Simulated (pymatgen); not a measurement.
# Cd₃As₂ in two crystal structures

Cd₃As₂ is shown here in two structures: cubic Pn3̄m with a = 6.480 Å, and tetragonal P4₂/nmc with a = 9.059 Å and c = 12.732 Å; both cells were computed by DFT. Both patterns are computed, not measured: kinematic X-ray intensities for Mo Kα₁ radiation (0.7093 Å) from 1° to 16°, with a B factor of 0.7 Å² and neutral spherical atoms. Lines under 1 % of the strongest are left out.

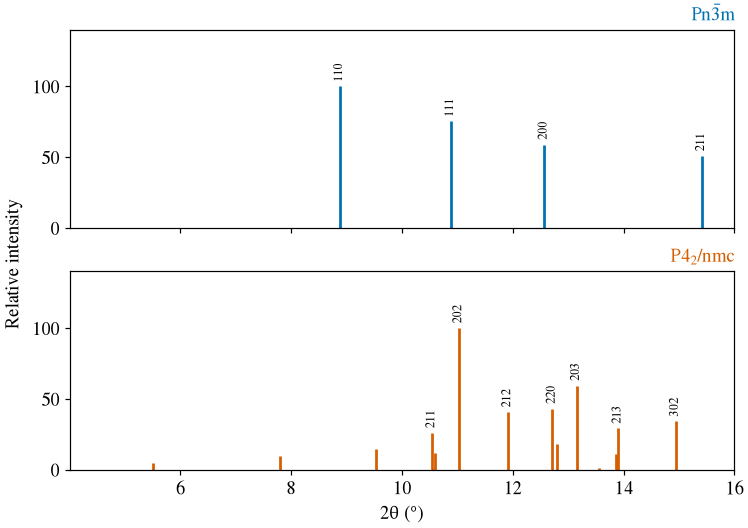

A line at 8.88° (100 %) points to Pn3̄m: P4₂/nmc has none within 0.6° of it. A line at 11.91° (41 %) points to P4₂/nmc: Pn3̄m has none within 0.6° of it. The Pn3̄m form takes 27.2 Å³ an atom, the P4₂/nmc form 26.1 Å³. The simulation doesn't tell which of the two is stable.

Wall times of the underlying runs (pymatgen, X-ray powder pattern, Cd3As2): 2 runs, 1.6 s each, on 1 thread of Arm Neoverse V1, shared host.
